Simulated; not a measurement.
# Bands of La₂O₃ along high-symmetry lines

La₂O₃ (space group P3̄m1, No. 164); a = 3.931 Å and c = 6.112 Å. The bands below were computed with LDA (a plane-wave cutoff of 420 eV and 6 × 6 × 4 k-points). Dots are the computed points. Zero is the top of the valence band.

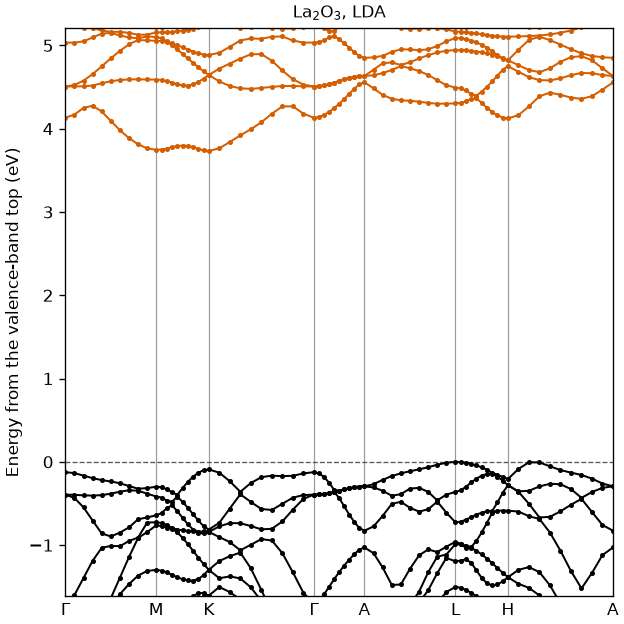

**Where on the path is the highest filled state?** At L. Another maximum, between H and A (about 20 % of the way from H), lies only 5 meV lower.

**Where does the lowest empty state lie?** At K. Another minimum, at M, lies only 13 meV higher.

**Is the gap on this path direct, and how large is it?** Indirect, 3.73 eV; the smallest vertical gap is 3.82 eV.

Gaps from LDA tend to fall short of measured ones, often by a third or more.

Run time: 7.2 s on 4 threads of Arm Neoverse V1, shared host (SCF and bands, LDA, La2O3, 5 atoms, k-mesh 6×6×4, cutoff 420 eV).
